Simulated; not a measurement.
# Collinear magnetic orders of EuP

Does EuP prefer parallel or opposed moments?

Calculated with an electronic-structure code; LDA with U = 6 eV on Eu f; plane-wave spin-polarised DFT, collinear, default PAW files, self-consistent single point.

## Step 1: Starting point

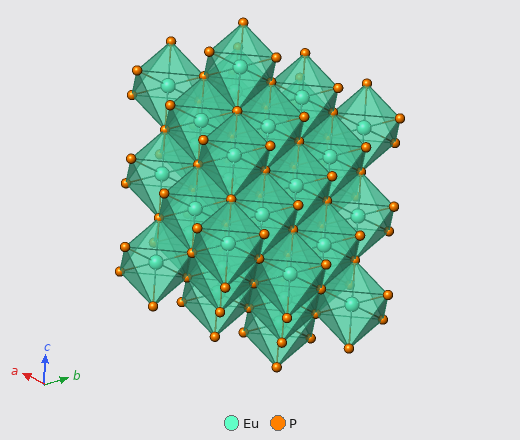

The starting structure, seen from a free direction (europium green, phosphorus orange). 2×1×2 cells are drawn. This picture shows the conventional cell, with its axes. Some periodic images of atoms are drawn too.

## Step 2: Order 1, typed as ferro +

The first start has every moment pointing the same way.

Contents of input.yaml:

```yaml
crystal:
  lattice:
    - [0.0, 2.9580733393, 2.9580733393]
    - [2.9580733393, 0.0, 2.9580733393]
    - [2.9580733393, 2.9580733393, 0.0]
  atoms:
    - { symbol: Eu, position: [0.0, 0.0, 0.0], spin: 7.0 }
    - { symbol: P, position: [0.5, 0.5, 0.5] }
magnetization:
  spin_polarized: true
kpoints:
  mp_grid: { grid: [12, 12, 12] }
hamiltonian:
  xc: lda
  hubbard:
    sites: [{ species: Eu, l: f, u_eff: 6.0 }]
    projectors: ortho-atomic
scf:
  occupations: { method: fermi_dirac, width: 0.1 }
  lower_state_search: "off"
checkpoint:
  write: ground.run
  compress: false
  write_wavefunctions: false
  write_every: 100000
```

Launch:

```sh
> dft run input.yaml --threads 4 --pin off --max-ram 8192MiB --backend cpu --events-out ev --progress --plain --runs-dir out
```

Numbers of over 12 decimals in the logs are rounded to 6 here.

Log:

```text
Engine: dft, aarch64-unknown-linux-gnu
Pseudopotentials: kind: paw
Pseudopotential: Eu, paw, valence charge 17, recommended cutoff 420 eV (normal), Eu.paw
Pseudopotential: P, paw, valence charge 5, recommended cutoff 420 eV (normal), P.paw
Functional definition: SPW92
  exchange = slater_x
  correlation = pw_c
Crystal: 2 atoms, lattice volume = 51.767 Å³
Basis set: ecut = 420 eV, 965 PW (Γ)
Bands: 19, of which v1, the nominal top of the filled ones, is band 11 counted from 1 (10 counted from 0)
Symmetry: 48 space group operations
Space group: Fm-3m (ITA 225), of the structure as read, at distance tolerance 3.7e-5 Å
Magnetic group: BNS 225.116 (UNI 1618), of the structure as read, at distance tolerance 3.7e-5 Å
k-points: 72 of 1728
Non-local potential: Eu, projectors of the file, l = 0: 3, l = 1: 2, l = 2: 2, l = 3: 3
Non-local potential: P, projectors of the file, l = 0: 2, l = 1: 2, l = 2: 2
PAW form: soft (Blöchl's): semilocal exchange-correlation on the pseudo side does not see the compensation charge
PAW frozen core: Eu, regenerated for the run's functional, and the local potential with it (the file was generated under x = pbe(κ = 0.804, μ = 0.219515), c = pbe(β = 0.066725))
PAW frozen core: P, regenerated for the run's functional, and the local potential with it (the file was generated under x = pbe(κ = 0.804, μ = 0.219515), c = pbe(β = 0.066725))
PAW one-centre angular grid: Eu, 590 points (default); XC on 64 Gauss nodes
PAW one-centre angular grid: P, 110 points (default); XC on 64 Gauss nodes
Initial density: superposition of atomic densities (chi_scale 0.1, normalization cell)
Starting moments: Σ|m| = 7 μB on 1 of 2 sites
Initial wavefunctions: pseudopotential atomic-orbital guess
Functional: x = slater, c = lda
SCF iter   1: F=—  HF=-9291.347746 eV  |F-HF|=—  |Δ(HF+E_count)|=         —  Δρ=2.84e-1 (↑2.84e-1 ↓2.14e-1)  dr2=2.51e0  dr2_m=2.94e1  M=7.465 μB ∫|m|=7.465 μB  β_m=1.00  ethr=3.10e-3  ⟨swp⟩=6.0  Hψ=13507  notcnv=0
preconditioner: auto → Kerker (q_TF=auto, 2.366 Å⁻¹)  [metal: Δε(μ)=0.008 eV  Ē_g=12.637 eV  σ=0.100 eV  W_gap=0.02  n_scr=14 (ndim 8)  ℏωp=23.1 eV  f_vac=0.000  D(μ)=2.21/eV (n_scr^D=14)]
spin=Collinear: Kerker preconditioning applied to the charge; magnetization (m = ρ↑ − ρ↓) channel mixes plain (no charge-response kernel on spin).
SCF iter   2: F=—  HF=-9284.366504 eV  |F-HF|=—  |Δ(HF+E_count)|=    6.98e0  Δρ=4.03e-2 (↑4.03e-2 ↓1.98e-2)  dr2=4.46e-1  dr2_m=3.78e-1  M=7.118 μB ∫|m|=7.118 μB  β_m=1.00  ethr=3.10e-3  ⟨swp⟩=3.4  Hψ=8119  notcnv=0  defer=156
SCF iter   3: F=—  HF=-9287.613599 eV  |F-HF|=—  |Δ(HF+E_count)|=    3.25e0  Δρ=8.12e-3 (↑8.06e-3 ↓8.12e-3)  dr2=1.38e-1  dr2_m=8.60e-3  M=6.892 μB ∫|m|=6.973 μB  β_m=0.30  ethr=2.03e-3  ⟨swp⟩=3.7  Hψ=7102  notcnv=0  defer=163
SCF iter   4: F=—  HF=-9290.494370 eV  |F-HF|=—  |Δ(HF+E_count)|=    2.88e0  Δρ=7.75e-3 (↑7.75e-3 ↓6.31e-3)  dr2=6.77e-3  dr2_m=2.03e-2  M=6.831 μB ∫|m|=6.947 μB  β_m=0.30  ethr=6.28e-4  ⟨swp⟩=3.2  Hψ=6017  notcnv=0  defer=190
SCF iter   5: F=—  HF=-9292.040907 eV  |F-HF|=—  |Δ(HF+E_count)|=    1.55e0  Δρ=6.87e-3 (↑4.62e-3 ↓6.87e-3)  dr2=6.67e-3  dr2_m=1.47e-2  M=6.825 μB ∫|m|=6.959 μB  β_m=0.30  ethr=3.08e-5  ⟨swp⟩=2.6  Hψ=6239  notcnv=0  defer=194
SCF iter   6: F=—  HF=-9292.606219 eV  |F-HF|=—  |Δ(HF+E_count)|=   5.65e-1  Δρ=2.62e-2 (↑2.62e-2 ↓6.05e-3)  dr2=2.66e-1  dr2_m=1.07e-1  M=6.605 μB ∫|m|=6.838 μB  β_m=0.30  ethr=3.03e-5  ⟨swp⟩=3.4  Hψ=6213  notcnv=0  defer=194
SCF iter   7: F=—  HF=-9292.811219 eV  |F-HF|=—  |Δ(HF+E_count)|=   2.05e-1  Δρ=3.74e-3 (↑2.51e-3 ↓3.74e-3)  dr2=3.32e-3  dr2_m=3.91e-3  M=6.768 μB ∫|m|=6.959 μB  β_m=1.00  ethr=3.03e-5  ⟨swp⟩=2.8  Hψ=6206  notcnv=0  defer=199
SCF iter   8: F=—  HF=-9292.948709 eV  |F-HF|=—  |Δ(HF+E_count)|=   1.37e-1  Δρ=1.70e-3 (↑1.70e-3 ↓1.26e-3)  dr2=1.98e-3  dr2_m=4.30e-4  M=6.728 μB ∫|m|=6.971 μB  β_m=1.00  ethr=1.51e-5  ⟨swp⟩=2.7  Hψ=5096  notcnv=0  defer=200
SCF iter   9: F=—  HF=-9293.004486 eV  |F-HF|=—  |Δ(HF+E_count)|=   5.58e-2  Δρ=1.62e-3 (↑1.62e-3 ↓6.41e-4)  dr2=1.70e-3  dr2_m=2.43e-4  M=6.710 μB ∫|m|=6.978 μB  β_m=1.00  ethr=9.00e-6  ⟨swp⟩=2.6  Hψ=4760  notcnv=0  defer=204
SCF iter  10: F=—  HF=-9293.028905 eV  |F-HF|=—  |Δ(HF+E_count)|=   2.44e-2  Δρ=4.38e-4 (↑4.38e-4 ↓3.55e-4)  dr2=1.57e-4  dr2_m=3.94e-5  M=6.695 μB ∫|m|=6.978 μB  β_m=1.00  ethr=7.74e-6  ⟨swp⟩=2.1  Hψ=4641  notcnv=0  defer=204
SCF iter  11: F=—  HF=-9293.040361 eV  |F-HF|=—  |Δ(HF+E_count)|=   1.15e-2  Δρ=2.27e-4 (↑2.27e-4 ↓1.87e-4)  dr2=6.15e-5  dr2_m=7.92e-6  M=6.690 μB ∫|m|=6.980 μB  β_m=0.30  ethr=7.13e-7  ⟨swp⟩=2.1  Hψ=4232  notcnv=0  defer=204
Mixer restart at iter 11: flushing history
spin-set hold released at iteration 11 (site moments contracting): the magnetisation degrees of freedom join the quasi-Newton model from the next iteration; the mixer history was flushed
SCF iter  12: F=—  HF=-9293.045735 eV  |F-HF|=—  |Δ(HF+E_count)|=   5.37e-3  Δρ=2.37e-4 (↑1.57e-4 ↓2.37e-4)  dr2=2.17e-5  dr2_m=1.49e-5  M=6.688 μB ∫|m|=6.980 μB  β_m=0.64  ethr=2.79e-7  ⟨swp⟩=2.4  Hψ=4405  notcnv=0  defer=203
SCF iter  13: F=—  HF=-9293.051178 eV  |F-HF|=—  |Δ(HF+E_count)|=   5.44e-3  Δρ=2.29e-4 (↑2.29e-4 ↓1.41e-4)  dr2=5.00e-6  dr2_m=1.58e-5  M=6.683 μB ∫|m|=6.980 μB  β_m=0.82  ethr=9.87e-8  ⟨swp⟩=3.3  Hψ=5575  notcnv=0  defer=203
SCF iter  14: F=—  HF=-9293.051186 eV  |F-HF|=—  |Δ(HF+E_count)|=   8.58e-6  Δρ=2.63e-5 (↑1.70e-5 ↓2.63e-5)  dr2=7.75e-8  dr2_m=2.00e-7  M=6.683 μB ∫|m|=6.980 μB  β_m=0.88  ethr=4.55e-10  ⟨swp⟩=8.2  Hψ=16203  notcnv=0
SCF iter  15: F=—  HF=-9293.051187 eV  |F-HF|=—  |Δ(HF+E_count)|=   1.36e-6  Δρ=1.13e-4 (↑1.13e-4 ↓1.96e-5)  dr2=6.84e-6  dr2_m=1.54e-6  M=6.682 μB ∫|m|=6.980 μB  β_m=0.59  ethr=3.52e-10  ⟨swp⟩=3.7  Hψ=6788  notcnv=0  recentre
SCF iter  16: F=-9293.051186 eV  HF=-9293.051186 eV  |F-HF|=1.62e-8  |Δ(HF+E_count)|=   1.28e-6  Δρ=1.12e-5 (↑1.12e-5 ↓6.34e-6)  dr2=2.10e-8  dr2_m=3.01e-8  M=6.683 μB ∫|m|=6.980 μB  ethr=3.52e-10  ⟨swp⟩=1.7  Hψ=8443  notcnv=0
SCF 1 converged in 16 iterations: F = -9293.051186 eV  dr2 = 2.10e-8
  greatest PAW one-centre occupation: 1.000 electrons in one spin orbital (limit 2), on the Eu atom at site 0 (counted from 0), in its partial waves of l = 0
SCF converged after 16 iterations
Magnetization: 6.6827 μB (14.3413 up, 7.6587 down)
Absolute magnetization: 6.9802 μB (∫|ρ↑−ρ↓|, with the PAW one-centre terms)
Spin contamination: 0.2299 ħ² per cell (⟨S²⟩ above its minimum at these occupations)
Per-site moments (μB) at R_I (Å): [(6.705447, 1.220205), (-0.139959, 1.220205)]
Free energy (F): -9293.051186 eV
Harris-Foulkes:  -9293.051186 eV  (|F-HF|=1.62e-8)
Internal energy: -9292.981949 eV  (E = F + TS)
E sigma→0 (E₀):  -9293.016567 eV
Entropy (-TS):   -0.069237 eV (-34.619 meV/atom)
Fermi energy:    8.430020 eV
--- Per-component energies (eV) ---
  E_band       = -21.651931
  E_kinetic    = 424.064618
  E_local      = -2136.411421  (includes V_loc(G=0)·N_el)
  E_nonlocal   = 512.793755
  E_hartree    = 847.520366
  E_xc         = -237.660731
  E_vxc        = -264.358407  (∫ρ·V_xc dr)
  E_hubbard    = 0.564329  (on-site DFT+U / exact-exchange correction)
  E_vhub       = -19.355015  (the Hubbard potential's part of the band-sum identity)
  E_paw        = -6727.635341  (= ΣΔE_a)
  E_vpaw       = -233.421856  (= ΣTr[D̂ρ^β])
  E_aug_tail   = 0.000003  (compensation charges beyond the density's cutoff)
  E_ewald      = -1977.469767
  E_core_change = 1.252240  (= ΣΔE_core)
  E_smearing   = -0.069237  (= −TS)
  E_closure    = 0.000000  (closes the sum)
  Σ components = -9293.051186   (vs F -9293.051186, Δ=0.00e0)
Occupation matrices written to <dir>
```

Elapsed: 3.6 s, on 4 threads of Arm Neoverse V2, shared host; peak memory 0.42 GiB.

Site moment by atom:

| atom | site moment (μB) |
| --- | --- |
| Eu1 | 6.71 |
| P2 | -0.14 |

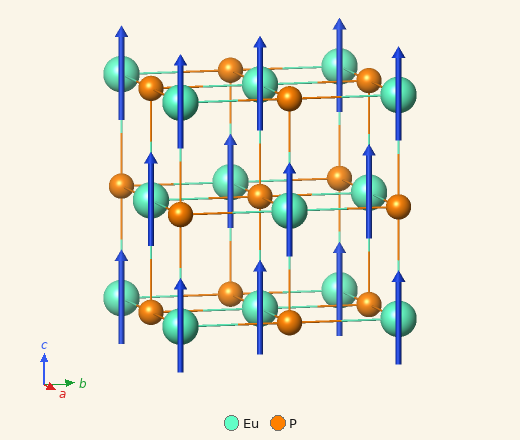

Site moment as arrows, the longest 6.71 μB. Up and down stand for the sign. Arrows give size and sign along the axis of quantisation, drawn up and down the page. Some periodic images of atoms are drawn too.

The run ends ferromagnetic, with moments up to 6.71 μB.

## Step 3: Order 2, typed as antiferro q=(0,1/2,1/2) +−

Wavevectors q are in fractions of the reciprocal vectors of the first cell as typed.

Opposed moments come next; the k mesh has the same density, so that energies compare.

This order needs a doubled cell of 4 atoms.

input.yaml, the sections that differ from step 2:

```yaml
crystal:
  lattice:
    - [0.0, 2.9580733393, 2.9580733393]
    - [5.9161466786, 0.0, 5.9161466786]
    - [5.9161466786, 2.9580733393, 2.9580733393]
  atoms:
    - { symbol: Eu, position: [0.0, 0.0, 0.0], spin: 7.0 }
    - { symbol: Eu, position: [0.0, 0.5, 0.0], spin: -7.0 }
    - { symbol: P, position: [0.5, 0.0, 0.5] }
    - { symbol: P, position: [0.5, 0.5, 0.5] }
kpoints:
  mp_grid: { grid: [12, 6, 12] }
# magnetization, hamiltonian, scf, checkpoint: as in step 2
```

Log:

```text
basis.fft_grid_basis auto: the FFT boxes are laid along the combinations [[1, 0, 0], [0, 1, -1], [-1, 0, 1]] of the cell's own vectors, 4.183, 4.183 and 5.916 Å long. The dense box has 30×30×40 points. Along the cell's own vectors, as sized, it would have 30×60×50, 2.50 times as many. basis.fft_grid_basis: typed keeps the cell's own vectors: state it where this run's energies or levels are differenced outside the engine with another run's, or held beside a run that keeps those vectors.
[...]
Crystal: 4 atoms, lattice volume = 103.535 Å³
Basis set: ecut = 420 eV, 1963 PW (Γ), FFT grids on a1, a2−a3, −a1+a3
Bands: 35, of which v1, the nominal top of the filled ones, is band 22 counted from 1 (21 counted from 0)
Symmetry: 16 space group operations
[...]
k-points: 100 of 864
[...]
Starting moments: Σ|m| = 14 μB on 2 of 4 sites
Starting magnetic order: antiferromagnet; a translation exchanges its spin sublattices: spin-degenerate at every k-point
[...]
SCF iter   1: F=—  HF=-18582.871433 eV  |F-HF|=—  |Δ(HF+E_count)|=         —  Δρ=2.51e-1 (↑2.51e-1 ↓2.51e-1)  dr2=4.91e0  dr2_m=5.87e1  M=0.000 μB ∫|m|=14.591 μB  β_m=1.00  ethr=3.10e-3  ⟨swp⟩=6.0  Hψ=16078  notcnv=0  defer=24
[...]
SCF iter  16: F=—  HF=-18586.104489 eV  |F-HF|=—  |Δ(HF+E_count)|=   7.87e-4  Δρ=1.17e-4 (↑1.17e-4 ↓1.17e-4)  dr2=4.07e-5  dr2_m=4.04e-6  M=0.000 μB ∫|m|=13.900 μB  β_m=0.30  ethr=4.56e-8  ⟨swp⟩=2.5  Hψ=5419  notcnv=0  defer=444
[...]
spin-set hold released at iteration 16 (site moments' squared step at or under half its running peak, from the soft ceiling on): the magnetisation degrees of freedom join the quasi-Newton model from the next iteration; the mixer history was flushed
SCF iter  17: F=—  HF=-18586.104852 eV  |F-HF|=—  |Δ(HF+E_count)|=   3.63e-4  Δρ=5.87e-5 (↑5.87e-5 ↓5.87e-5)  dr2=6.19e-7  dr2_m=3.09e-6  M=0.000 μB ∫|m|=13.898 μB  β_m=0.52  ethr=4.56e-8  ⟨swp⟩=2.1  Hψ=5330  notcnv=0  defer=444
[...]
SCF iter  21: F=-18586.105224 eV  HF=-18586.105224 eV  |F-HF|=4.33e-10  |Δ(HF+E_count)|=   1.53e-7  Δρ=7.69e-7 (↑7.69e-7 ↓7.69e-7)  dr2=2.31e-9  dr2_m=7.25e-11  M=0.000 μB ∫|m|=13.898 μB  ethr=2.27e-10  ⟨swp⟩=16.0  Hψ=22079  notcnv=0
SCF 1 converged in 21 iterations: F = -18586.105224 eV  dr2 = 2.31e-9
[...]
SCF converged after 21 iterations
Magnetization: 0.0000 μB (22.0000 up, 22.0000 down)
Absolute magnetization: 13.8981 μB (∫|ρ↑−ρ↓|, with the PAW one-centre terms)
[...]
Per-site moments (μB) at R_I (Å): [(6.725096, 1.220205), (-6.725096, 1.220205), (0.038865, 1.220205), (-0.038865, 1.220205)]
Free energy (F): -18586.105224 eV
[...]
Internal energy: -18585.963304 eV  (E = F + TS)
E sigma→0 (E₀):  -18586.034264 eV
Entropy (-TS):   -0.141920 eV (-35.480 meV/atom)
Fermi energy:    8.456194 eV
[...]
Occupation matrices written to <dir>
```

Run time: 11 s. Hardware: 4 threads; peak memory 0.85 GiB.

Site moment by atom:

| atom | site moment (μB) |
| --- | --- |
| Eu1 | 6.73 |
| Eu2 | -6.73 |
| P3 | 0.04 |
| P4 | -0.04 |

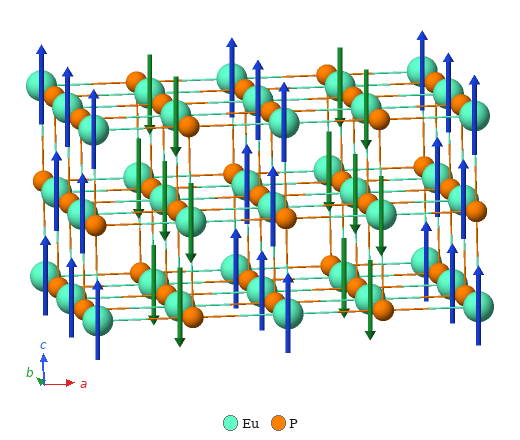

Site moment as arrows, the longest 6.73 μB. Up and down stand for the sign. Arrows give size and sign along the axis of quantisation, drawn up and down the page. The two directions have two colours. 2×2×1 conventional cells are drawn. Some periodic images of atoms are drawn too.

The run ends antiferromagnetic, with moments up to 6.73 μB, 0.713 meV an atom below the first run in free energy.

## Step 4: Run 3 (antiferro q=(0,0,1/2) +−)

The density is converged from the given moments; the state reached depends on that start.

The cell is doubled to 4 atoms to hold this order.

This run holds the same structure in another cell (b 8.367 → 4.183 Å, c 7.246 → 8.367 Å, α 30.0 → 60.0°, β 54.7 → 60.0°).

input.yaml, the sections that differ from step 3:

```yaml
crystal:
  lattice:
    - [0.0, 2.9580733393, 2.9580733393]
    - [2.9580733393, 0.0, 2.9580733393]
    - [5.9161466786, 5.9161466786, 0.0]
  atoms:
    - { symbol: Eu, position: [0.0, 0.0, 0.0], spin: 7.0 }
    - { symbol: Eu, position: [0.0, 0.0, 0.5], spin: -7.0 }
    - { symbol: P, position: [0.5, 0.5, 0.25] }
    - { symbol: P, position: [0.5, 0.5, 0.75] }
kpoints:
  mp_grid: { grid: [12, 12, 6] }
# magnetization, hamiltonian, scf, checkpoint: as in step 3
```

Log:

```text
[...]
Crystal: 4 atoms, lattice volume = 103.535 Å³
Basis set: ecut = 420 eV, 1973 PW (Γ)
Bands: 35, of which v1, the nominal top of the filled ones, is band 22 counted from 1 (21 counted from 0)
Symmetry: 12 space group operations
[...]
k-points: 98 of 864
[...]
Starting moments: Σ|m| = 14 μB on 2 of 4 sites
[...]
Per-site moments (μB) at R_I (Å): [(6.739279, 1.220205), (-6.739279, 1.220205), (-3.979042976540799e-17, 1.220205), (1.347303596763966e-17, 1.220205)]
Free energy (F): -18586.139341 eV
[...]
Internal energy: -18586.004983 eV  (E = F + TS)
E sigma→0 (E₀):  -18586.072162 eV
Entropy (-TS):   -0.134359 eV (-33.590 meV/atom)
Fermi energy:    8.473997 eV
[...]
Occupation matrices written to <dir>
[key lines of the parts left out:]
SCF converged after 17 iterations
Magnetization: 0.0000 μB (22.0000 up, 22.0000 down)
```

The job ended after 8.7 s (4 threads; peak memory 0.85 GiB; 34 s of CPU time).

Site moment by atom:

```
atom  site moment (μB)
 Eu1              6.74
 Eu2             -6.74
  P3              0.00
  P4              0.00
```

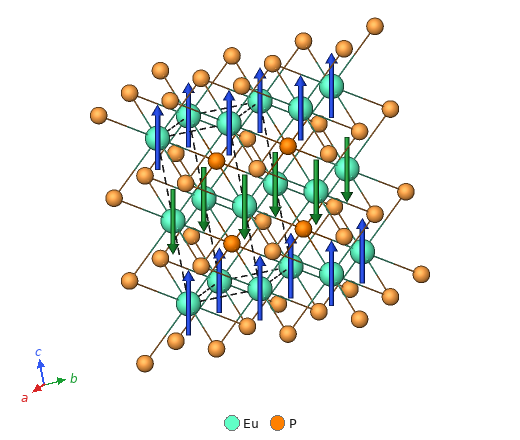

Site moment as arrows, the longest 6.74 μB. Up and down stand for the sign. Arrows give size and sign along the axis of quantisation, drawn up and down the page. The two directions have two colours. 1×2×1 cells are drawn. Some periodic images of atoms are drawn too.

The run ends antiferromagnetic, with moments up to 6.74 μB, 9.24 meV an atom below the first run in free energy.

## Step 5: The states side by side

Lowest of the starts tried; no proof of the ground state. Ranking, by row:

```csv
typed order,final state,order kept,energy over the lowest (meV an atom),energy (meV a magnetic atom),largest moment (μB),net moment (μB a cell),atoms
"antiferro q=(0,0,1/2) +-",antiferromagnetic,yes,0,0,6.739,0,4
"antiferro q=(0,1/2,1/2) +-",antiferromagnetic,yes,8.529,17.06,6.725,0,4
ferro +,ferromagnetic,yes,9.242,18.48,6.705,6.683,2
```

## Step 6: Do the couplings give these energies?

Couplings from a run on the lowest state (constrained moments), the nearest shells, then any above a tenth of the largest J:

```
 pair  distance (Å)  mean J (meV)  range within the shell (meV)
Eu–Eu          4.18         0.242                         0.025
Eu–Eu          5.92         -1.46                             0
Eu–Eu          7.25       0.00917                        0.0093
Eu–Eu          8.37        -0.228                         0.012
Eu–Eu          9.35        -0.192                             0
Eu–Eu         10.25       -0.0265                        0.0060
```

With E = −Σ J e·e over ordered pairs, summed pair by pair out to 11.07 Å, the orders cost (meV a magnetic atom):

| typed order | self-consistent | from the couplings |
| --- | --- | --- |
| antiferro q=(0,0,1/2) +- | 0.0 | 0.0 |
| antiferro q=(0,1/2,1/2) +- | 17.1 | 17.6 |
| ferro + | 18.5 | 19.6 |

## Step 7: Summary of results

```
lowest state found                : antiferromagnetic (typed antiferro q=(0,0,1/2) +−)
largest site moment in that state : 6.74 μB
net moment a cell in that state   : 0 μB
next state                        : antiferromagnetic, 17.1 meV a magnetic atom higher
```

Of the runs that finished, the antiferromagnetic state from the start «antiferro q=(0,0,1/2) +−» lies lowest, with moments up to 6.74 μB, 17 meV a magnetic atom below the next, another antiferromagnetic state. The moments on Eu change by no more than 1 % between the orders, so they keep their size. A coupling run on the lowest state with moments reads a negative rotation (-0.93 meV a cell at q = (0.00, 0.00, 0.17) of its cell, a point of a coarse mesh), so another order, collinear or not, may lie lower; for orders in the ranking the self-consistent energies outweigh this reading. The couplings rank the orders as the self-consistent runs do; the largest miss is 1.07 meV, on an order at 18.5 meV.

What this leaves open: Only free energies at a smearing of 0.1 eV are compared; with states at the Fermi level the differences shift at zero width. Only 3 distinct collinear end states were compared; further patterns, canted and longer-period orders are not in the ranking. The cell is a computed entry of a database, at its computed volume; whether it is the phase that this substance takes at low temperature was not checked, so the results belong to this structure alone. The program's own search for lower states was off in the run that this rests on. The 4f shell is half filled, so it carries no orbital moment to first order.

[Logs and program files are shortened in this print: banners, set-up blocks, solver, clock and traceback lines can be left out without a mark of their own.]

[Logs are printed without paths, hosts, clocks, repeated set-up lines and the standing remarks that a program may print on its own settings, such as how far it seeks lower states.]

[Hosts, paths, dates, database ids (printed as entryN), source tags and the programs' standing remarks are cut or masked in the printed files.]

[Where a cell is said to come from a database of computed structures, the database is the Materials Project.]
